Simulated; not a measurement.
Run report: Ir12CO, single-point calculation (part 1 of 2)

The run: single-point calculation of Ir12CO (slab, 14 atoms in the cell). Method and program: DFT PBE, scalar-relativistic, plane waves, PAW, PAW set soft_1, no spin polarisation.

The structure derives from an entry of the Crystallography Open Database. Figures and captions count atoms from 1; the log counts them from 0 in places.

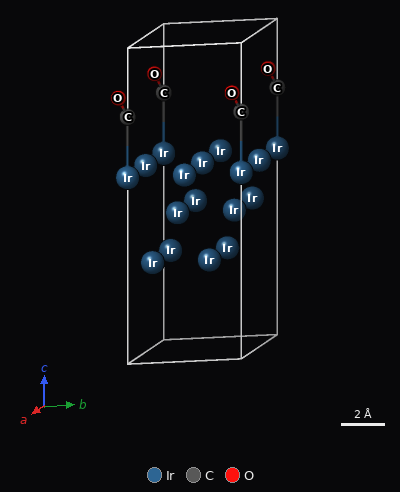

Fig. 1: The input geometry (ball-and-stick view of the cell of the calculation, with the vacuum cut short, seen slightly off an axis). An atom can appear more than once, as a periodic image.

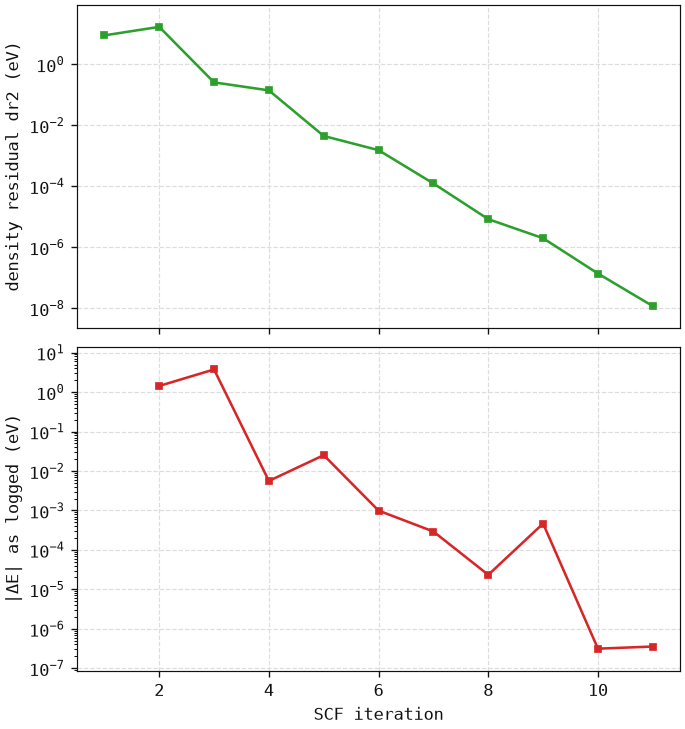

Fig. 2: Convergence of the self-consistent field: density residual dr2 and size of the energy change against the SCF iteration. The residual falls almost steadily, with no more than small rises.

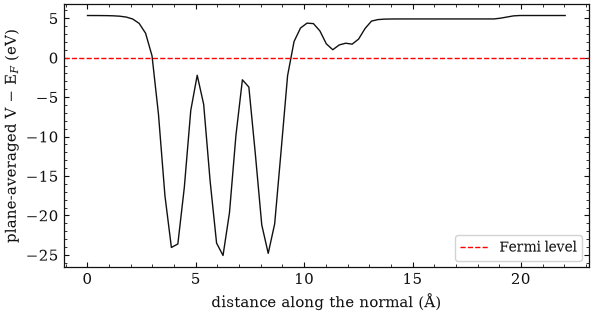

Fig. 3: Plane average of the electrostatic potential energy of an electron across the cell, from the Fermi level. The vacuum level lies 4.92 eV above the Fermi level on the upper side and 5.35 eV on the lower.

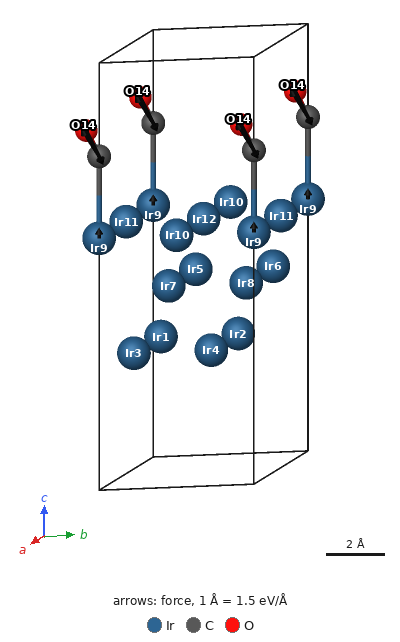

Fig. 4: Forces on the atoms as black arrows (ball-and-stick view of the cell of the calculation, with the vacuum cut short, seen slightly off an axis; atoms are numbered from 1 in the order of the input); the smallest are left out. The largest act on O14 (2.32 eV/Å); C13 (2.09 eV/Å). The geometry is not a stationary point of this energy.

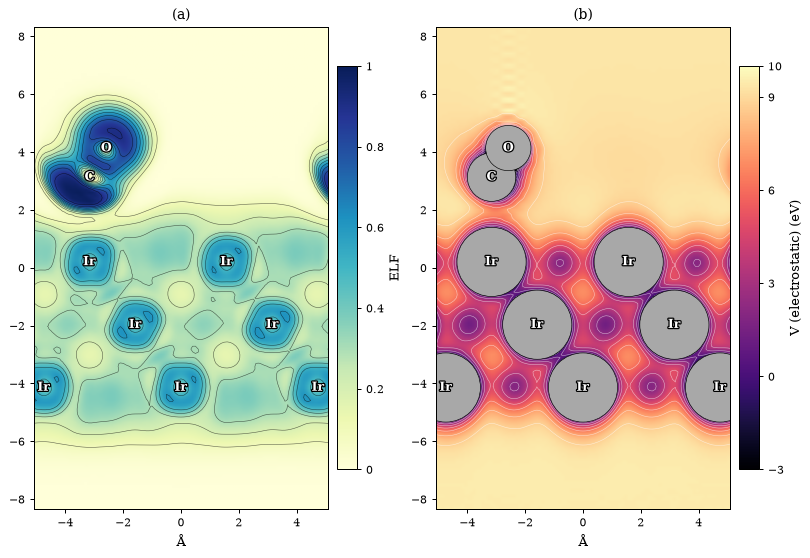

Fig. 5: (a) electron localisation function; (b) electrostatic potential energy of an electron on the (110) plane of the calculation cell, a cut from vacuum to vacuum. Grey discs, where drawn, cover atomic cores. The section cuts through Ir, C and O sites. C–O (1.16 Å): the ELF peaks at about 0.85 between the atoms (inside overlapping PAW spheres, so only a guide) (a double or triple bond). The strong features right at Ir lie inside the PAW spheres (semicore, d or f shells) and say nothing about bonding. The fields are those of the smooth PAW valence density.

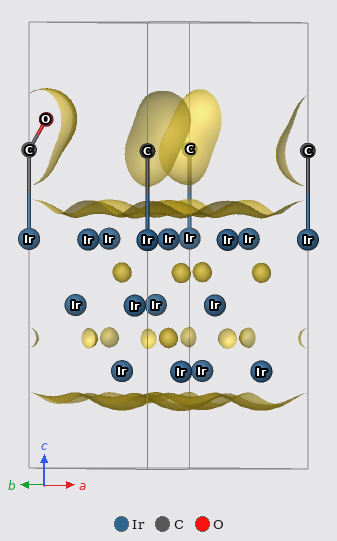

Fig. 6: Isosurface of the valence pseudo-density at 0.2 e/Å³ (yellow), seen at an oblique angle. Sticks mark near contacts. At this value the density is joined into sheets; it holds about 95 % of the electrons treated as valence (semicore included). It is pinched off along the Ir–C (2.93 Å) contacts. On the grid the lowest density along these lines, outside the cores, is 3.6 e/Å³ (C–O, 1.16 Å) and 0.14 e/Å³ (Ir–C, 2.93 Å).

The input and output of the run follow.

### Input
```yaml
crystal:
  lattice:
    - [5.4735201746, 0.0, 0.0]
    - [-2.7367600873, 4.7402075193, 0.0]
    - [0.0, 0.0, 22.3425801345]
  atoms:
    - { symbol: Ir, position: [0.3333333333, 0.1666666667, 0.1790303526] }
    - { symbol: Ir, position: [0.3333333333, 0.6666666667, 0.1790303526] }
    - { symbol: Ir, position: [0.8333333333, 0.1666666667, 0.1790303526] }
    - { symbol: Ir, position: [0.8333333333, 0.6666666667, 0.1790303526] }
    - { symbol: Ir, position: [0.1666666667, 0.3333333333, 0.2762134047] }
    - { symbol: Ir, position: [0.1666666667, 0.8333333333, 0.2762134047] }
    - { symbol: Ir, position: [0.6666666667, 0.3333333333, 0.2762134047] }
    - { symbol: Ir, position: [0.6666666667, 0.8333333333, 0.2762134047] }
    - { symbol: Ir, position: [0.0, 0.0, 0.3733937658] }
    - { symbol: Ir, position: [0.0, 0.5, 0.3733937658] }
    - { symbol: Ir, position: [0.5, 0.0, 0.3733937658] }
    - { symbol: Ir, position: [0.5, 0.5, 0.3733937658] }
    - { symbol: C, position: [0.0, 0.0, 0.5045334991] }
    - { symbol: O, position: [0.0611787562, -0.0611787562, 0.5494965008] }
basis:
  ecutwfc: 420
kpoints:
  mp_grid: { grid: [6, 6, 1] }
hamiltonian:
  xc: pbe
  pseudopotentials: { kind: paw, paw: { folder: soft_1 } }
scf:
  occupations: { method: gaussian, width: 0.1 }
output:
  forces: true
  eigenvalues: true
  write_density: true
  write_potential: true
  elf: true
  volumetric_format: npy
efield:
  axis: 3
  dipole_correction: true
  ramp_width: 0.04
```

Launch command:
```bash
dft run input.yaml --threads 4 --pin off --max-ram 12288MiB --backend cpu --events-out ev --progress --plain --runs-dir out
```

### What the program printed
```
Engine: dft, aarch64-unknown-linux-gnu
Pseudopotentials: kind: paw
Pseudopotential: Ir, paw, valence charge 17, recommended cutoff 420 eV (normal), [file]
Pseudopotential: C, paw, valence charge 4, recommended cutoff 420 eV (normal), [file]
Pseudopotential: O, paw, valence charge 6, recommended cutoff 420 eV (normal), [file]
Functional definition: PBE
  parameter kappa = 0.804
  parameter beta = 0.06672455060314922
  exchange = pbe_x(kappa = kappa, mu = beta*pi^2/3)
  correlation = pbe_c(beta = beta)
Crystal: 14 atoms, lattice volume = 579.692 Å³
Basis set: ecut = 420 eV, 11277 PW (Γ), exchange–correlation on 80×80×300 points (8 copies of the dense FFT grid, shifted against one another)
Bands: 129, of which v1, the nominal top of the filled ones, is band 107 counted from 1 (106 counted from 0)
Symmetry: 2 space group operations
Space group: Cm (ITA 8), of the structure as read, at distance tolerance 8.3e-5 Å
k-points: 13 of 36 (time reversal used)
Non-local potential: Ir, projectors of the file, l = 0: 3, l = 1: 2, l = 2: 2, l = 3: 1
Non-local potential: C, projectors of the file, l = 0: 2, l = 1: 2, l = 2: 1
Non-local potential: O, projectors of the file, l = 0: 2, l = 1: 2, l = 2: 1
PAW form: soft (Blöchl's): semilocal exchange-correlation on the pseudo side does not see the compensation charge
PAW one-centre angular grid: Ir, 590 points (default); XC on 64 Gauss nodes
PAW one-centre angular grid: C, 110 points (default); XC on 64 Gauss nodes
PAW one-centre angular grid: O, 110 points (default); XC on 64 Gauss nodes
Initial density: superposition of atomic densities (neutral atoms: chi_scale 0, normalization atom)
Initial wavefunctions: pseudopotential atomic-orbital guess
Functional: x = pbe(κ = 0.804, μ = 0.2195149727645171), c = pbe(β = 0.06672455060314922)
```

The PBE single point behind this (14 atoms in its input) took 71 s on 4 threads of Arm Neoverse N1, with a peak memory of 2 GiB. The host was shared, so the time is rough. The program was a development build.
